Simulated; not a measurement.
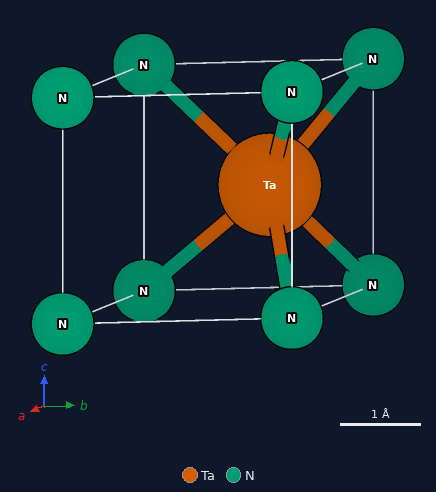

The starting structure (ball-and-stick view of the cell of the calculation, seen slightly off an axis). An atom can appear more than once, as a periodic image. Near neighbours in the periodic cell (some may lie outside the picture): Ta has 6 N at 2.22 Å and 8 Ta at 2.88 to 2.93 Å; N has 6 Ta at 2.22 Å.

Run report: TaN, geometry relaxation (part 1 of 2)

The run: geometry relaxation of TaN (P-6m2, 2 atoms in the cell). Method and program: DFT PBE + D3(BJ), scalar-relativistic, plane waves, PAW, spin-polarised.

The structure derives from an entry of the Crystallography Open Database. It belongs to a series of runs on one base structure; here: volume 10.698 Å³/atom.

### The input
```yaml
crystal:
  lattice:
    - [2.9278478673, 0.0, 0.0]
    - [-1.4639239336, 2.5355906315, 0.0]
    - [0.0, 0.0, 2.8821429102]
  atoms:
    - { symbol: Ta, position: [0.3333333333, 0.6666666667, 0.5], spin: 0.05 }
    - { symbol: "N", position: [0.0, 0.0, 0.0] }
basis:
  ecutwfc: 420
  ecutrho_ratio: 4
kpoints:
  mp_grid: { grid: [10, 10, 8] }
hamiltonian:
  xc: pbe
  dispersion: d3bj
scf:
  occupations: { method: gaussian, width: 0.05 }
output:
  forces: true
  stress: true
  eigenvalues: true
  populations: true
magnetization:
  spin_polarized: true
relax:
  f_tol: 0.01
  max_steps: 40
  cell: { stress_tol: 0.1, fix: [volume] }
```

Run as:
```bash
dft run input.yaml --threads 4 --pin off --max-ram 8192MiB --backend cpu --events-out ev --progress --plain --runs-dir out
```

### The program's output
```
Engine: dft, aarch64-unknown-linux-gnu
Pseudopotentials: kind: paw
Pseudopotential: Ta, paw, valence charge 13, recommended cutoff 420 eV (normal), Ta.paw
Pseudopotential: N, paw, valence charge 5, recommended cutoff 420 eV (normal), N.paw
Functional definition: PBE
  parameter kappa = 0.804
  parameter beta = 0.06672455060314922
  exchange = pbe_x(kappa = kappa, mu = beta*pi^2/3)
  correlation = pbe_c(beta = beta)
Crystal: 2 atoms, lattice volume = 21.397 Å³
Basis set: ecut = 420 eV, 405 PW (Γ), exchange–correlation on 40×40×40 points (8 copies of the dense FFT grid, shifted against one another)
Bands: 14, of which v1, the nominal top of the filled ones, is band 9 counted from 1 (8 counted from 0)
Symmetry: 12 space group operations
Space group: P-6m2 (ITA 187), of the structure as read, at distance tolerance 2.8e-5 Å
Magnetic group: BNS 187.209 (UNI 1439), of the structure as read, at distance tolerance 2.8e-5 Å
k-points: 70 of 800 (time reversal used)
Non-local potential: Ta, projectors of the file, l = 0: 3, l = 1: 2, l = 2: 2, l = 3: 1
Non-local potential: N, projectors of the file, l = 0: 2, l = 1: 2, l = 2: 1
PAW form: soft (Blöchl's): semilocal exchange-correlation on the pseudo side does not see the compensation charge
PAW one-centre angular grid: Ta, 590 points (default); XC on 64 Gauss nodes
PAW one-centre angular grid: N, 110 points (default); XC on 64 Gauss nodes
Initial density: superposition of atomic densities (chi_scale 0.1, normalization cell, long waves kept (reshape's long-wave potential 0.00 eV rms))
Starting moments: Σ|m| = 0.05 μB on 1 of 2 sites
Initial wavefunctions: pseudopotential atomic-orbital guess
Functional: x = pbe(κ = 0.804, μ = 0.2195149727645171), c = pbe(β = 0.06672455060314922)
iter 1 solved again at ethr=2.62e-3 eV; its pass at ethr=3.10e-3 eV (dr2=4.72e-1 eV) is discarded
SCF iter   1: F=—  HF=-10319.506795 eV  |F-HF|=—  |Δ(HF+E_count)|=         —  Δρ=2.79e-2 (↑2.79e-2 ↓2.77e-2)  dr2=4.74e-1  dr2_m=3.46e-4  M=0.002 μB ∫|m|=0.012 μB  β_m=0.30  ethr=2.62e-3  ⟨swp⟩=1.0  Hψ=12905  notcnv=0
Mixer restart at iter 1: flushing history
preconditioner: auto → none  [insulator: Δε(μ)=0.106 eV  Ē_g=12.350 eV  σ=0.050 eV  W_gap=0.53  n_scr=8 (ndim 8)  ℏωp=25.4 eV  f_vac=0.000  D(μ)=0.07/eV (n_scr^D=0)  ε∞_Penn≈5.2]
SCF iter   2: F=—  HF=-10319.393186 eV  |F-HF|=—  |Δ(HF+E_count)|=   1.14e-1  Δρ=1.80e-2 (↑1.80e-2 ↓1.79e-2)  dr2=1.22e-1  dr2_m=1.73e-4  M=0.002 μB ∫|m|=0.010 μB  β_m=0.40  ethr=2.62e-3  ⟨swp⟩=2.5  Hψ=3030  notcnv=0
SCF iter   3: F=—  HF=-10319.434557 eV  |F-HF|=—  |Δ(HF+E_count)|=         —  Δρ=8.16e-3 (↑8.16e-3 ↓8.03e-3)  dr2=2.42e-2  dr2_m=6.77e-5  M=0.000 μB ∫|m|=0.003 μB  β_m=0.40  ethr=6.78e-4  ⟨swp⟩=2.0  Hψ=3540  notcnv=0  defer=124
Mixer restart at iter 3: flushing history
SCF iter   4: F=—  HF=-10319.444434 eV  |F-HF|=—  |Δ(HF+E_count)|=   9.88e-3  Δρ=5.21e-3 (↑5.13e-3 ↓5.21e-3)  dr2=9.55e-3  dr2_m=2.65e-5  M=0.000 μB ∫|m|=0.002 μB  β_m=0.61  ethr=1.34e-4  ⟨swp⟩=1.2  Hψ=2021  notcnv=0  defer=124
SCF iter   5: F=—  HF=-10319.458545 eV  |F-HF|=—  |Δ(HF+E_count)|=   1.41e-2  Δρ=2.76e-3 (↑2.76e-3 ↓2.61e-3)  dr2=6.75e-3  dr2_m=1.90e-6  M=0.000 μB ∫|m|=0.001 μB  β_m=0.51  ethr=5.31e-5  ⟨swp⟩=2.0  Hψ=3202  notcnv=0  defer=130
SCF iter   6: F=—  HF=-10319.456906 eV  |F-HF|=—  |Δ(HF+E_count)|=   1.64e-3  Δρ=2.47e-4 (↑2.11e-4 ↓2.47e-4)  dr2=2.75e-5  dr2_m=4.16e-7  M=0.000 μB ∫|m|=0.000 μB  β_m=0.62  ethr=3.75e-5  ⟨swp⟩=2.0  Hψ=3005  notcnv=0  defer=130
SCF iter   7: F=—  HF=-10319.456968 eV  |F-HF|=—  |Δ(HF+E_count)|=   6.14e-5  Δρ=8.23e-5 (↑5.23e-5 ↓8.23e-5)  dr2=2.89e-6  dr2_m=7.52e-8  M=0.000 μB ∫|m|=0.000 μB  β_m=0.72  ethr=1.53e-7  ⟨swp⟩=2.1  Hψ=3036  notcnv=0  defer=130
SCF iter   8: F=—  HF=-10319.456971 eV  |F-HF|=—  |Δ(HF+E_count)|=   3.11e-6  Δρ=8.79e-6 (↑8.34e-6 ↓8.79e-6)  dr2=1.15e-8  dr2_m=1.01e-8  M=0.000 μB ∫|m|=0.000 μB  β_m=0.81  ethr=1.61e-8  ⟨swp⟩=2.2  Hψ=2553  notcnv=0  defer=130
SCF iter   9: F=—  HF=-10319.456971 eV  |F-HF|=—  |Δ(HF+E_count)|=   5.28e-8  Δρ=2.77e-6 (↑2.77e-6 ↓2.58e-6)  dr2=5.06e-10  dr2_m=1.27e-9  M=0.000 μB ∫|m|=0.000 μB  β_m=0.86  ethr=6.41e-11  ⟨swp⟩=2.1  Hψ=3220  notcnv=0  defer=130
SCF iter  10: F=—  HF=-10319.456971 eV  |F-HF|=—  |Δ(HF+E_count)|=  6.68e-10  Δρ=7.71e-7 (↑7.71e-7 ↓6.44e-7)  dr2=1.91e-11  dr2_m=9.08e-11  M=0.000 μB ∫|m|=0.000 μB  β_m=0.93  ethr=2.81e-12  ⟨swp⟩=2.3  Hψ=3153  notcnv=0  defer=130
SCF iter  11: F=-10319.456971 eV  HF=-10319.456971 eV  |F-HF|=1.46e-11  |Δ(HF+E_count)|=  8.91e-11  Δρ=1.43e-7 (↑1.43e-7 ↓1.05e-7)  dr2=1.59e-11  dr2_m=1.24e-13  M=-0.000 μB ∫|m|=0.000 μB  ethr=1.00e-12  ⟨swp⟩=5.1  Hψ=6836  notcnv=0
WARN: the starting moments were not kept: the SCF closed with an absolute magnetisation of 2.6e-7 μB, where they sum to 0.05 μB in size (1 site). That is at most 0.1 of that sum. Measured as dr2_m measures the in/out step, that magnetisation stands 2.8e-14 eV from none, at or under the dr2_threshold of 1.0e-7 eV: it is no larger than a step whose dr2_m would equal this threshold. The system may hold no moment; this SCF shows only that its start led to no more than that. To try another start: raise the starting moments (crystal.atoms[].spin, magnetization.per_species, magnetization.initial_magnetization, or on a non-collinear deck that types none of these the spinor_matrix: blocks that start its atoms; where the total moment is fixed, keep their sum and leave initial_magnetization as it is; typed ones take the place of any that the run laid by itself, positive ones on a crystal's lanthanoids without a Hubbard term where scf.initial_density.shell_occupations: [] is typed) or, if the notice of its spin-set hold's release reads "site moments contracting" or "site moments show no strong build", lengthen the hold (scf.mixing.spin_hold: { on: { confirm: 4 } }). Each may lead to a state that holds a moment. A second SCF, from the converged charge density, with the starting moments and any scf.initial_density.shell_occupations laid on it anew, would have followed, and was not run: the deck does not ask for one (magnetization.retry_lost_moments is false, the default). To let it run, set magnetization.retry_lost_moments: true and run the deck again, where that key's refused combinations let it; where memory then withholds it, that run's warning says so.
SCF 1 converged in 11 iterations: F = -10319.456971 eV  dr2 = 1.59e-11
  greatest PAW one-centre occupation: 0.999 electrons in one spin orbital (limit 2), on the Ta atom at site 0 (counted from 0), in its partial waves of l = 0
relax step   1: F+E_penalty+E_count = -10319.45697087 eV  Δ(F+E_penalty+E_count) = +0.000e0 eV  max|allowed force component| = 1.295e-16 eV/Å  Δτ_max = 0.0000 Å  P = -0.015 GPa  Ω = 21.397 Å³  fix = [volume]  reactions: volume -0.015 GPa  (11 SCF iters, dr2 threshold 1.00e-7 eV, accepted)
Initial density: handed on by an earlier stage of this run
Starting moments: Σ|m| = 0.05 μB on 1 of 2 sites; this step starts from the density that it was given
Initial wavefunctions: those handed on with the density
iter 1 solved again at ethr=4.29e-8 eV; its pass at ethr=3.10e-3 eV (dr2=7.72e-6 eV) is discarded
SCF iter   1: F=—  HF=-10319.456938 eV  |F-HF|=—  |Δ(HF+E_count)|=         —  Δρ=1.22e-4 (↑1.19e-4 ↓1.22e-4)  dr2=1.18e-5  dr2_m=8.61e-10  M=-0.000 μB ∫|m|=0.000 μB  β_m=0.65  ethr=4.29e-8  ⟨swp⟩=2.1  Hψ=11600  notcnv=0
preconditioner: auto → none  [insulator: Δε(μ)=0.156 eV  Ē_g=12.055 eV  σ=0.050 eV  W_gap=0.75  n_scr=8 (ndim 8)  ℏωp=25.4 eV  f_vac=0.000  D(μ)=0.09/eV (n_scr^D=0)  ε∞_Penn≈5.4]
SCF iter   2: F=—  HF=-10319.456937 eV  |F-HF|=—  |Δ(HF+E_count)|=   1.67e-6  Δρ=4.63e-5 (↑4.60e-5 ↓4.63e-5)  dr2=1.53e-6  dr2_m=1.72e-10  M=-0.000 μB ∫|m|=0.000 μB  β_m=0.46  ethr=4.29e-8  ⟨swp⟩=2.1  Hψ=3003  notcnv=0
SCF iter   3: F=—  HF=-10319.456937 eV  |F-HF|=—  |Δ(HF+E_count)|=   1.33e-7  Δρ=1.70e-5 (↑1.66e-5 ↓1.70e-5)  dr2=1.07e-7  dr2_m=7.32e-11  M=-0.000 μB ∫|m|=0.000 μB  β_m=0.47  ethr=8.52e-9  ⟨swp⟩=2.0  Hψ=2584  notcnv=0
SCF iter   4: F=-10319.456937 eV  HF=-10319.456937 eV  |F-HF|=2.20e-8  |Δ(HF+E_count)|=   1.48e-7  Δρ=1.01e-5 (↑9.79e-6 ↓1.01e-5)  dr2=5.30e-8  dr2_m=2.34e-11  M=-0.000 μB ∫|m|=0.000 μB  ethr=5.93e-10  ⟨swp⟩=2.3  Hψ=5783  notcnv=0
the starting moments were not kept: the SCF closed with an absolute magnetisation of 2.1e-6 μB, where they sum to 0.05 μB in size (1 site). That is at most 0.1 of that sum. Measured as dr2_m measures the in/out step, that magnetisation stands 1.0e-12 eV from none, at or under the dr2_threshold of 1.5e-7 eV: it is no larger than a step whose dr2_m would equal this threshold.
SCF 2 converged in 4 iterations: F = -10319.456937 eV  dr2 = 5.30e-8
relax step   2: F+E_penalty+E_count = -10319.45693687 eV  Δ(F+E_penalty+E_count) = +3.401e-5 eV  max|allowed force component| = 1.850e-17 eV/Å  Δτ_max = 0.0000 Å  P = +0.030 GPa  Ω = 21.397 Å³  energy of the carried Pulay correction = -1.951e-6 eV  fix = [volume]  (4 SCF iters, dr2 threshold 1.49e-7 eV, rejected (line search))
iter 1 solved again at ethr=1.77e-8 eV; its pass at ethr=3.10e-3 eV (dr2=3.19e-6 eV) is discarded
```

Timing: the run behind this (2 atoms in its input) needed 4.7 s of wall time on 4 threads of Arm Neoverse V2, with a peak memory of 0.34 GiB. The host was shared, and the program was a development build.
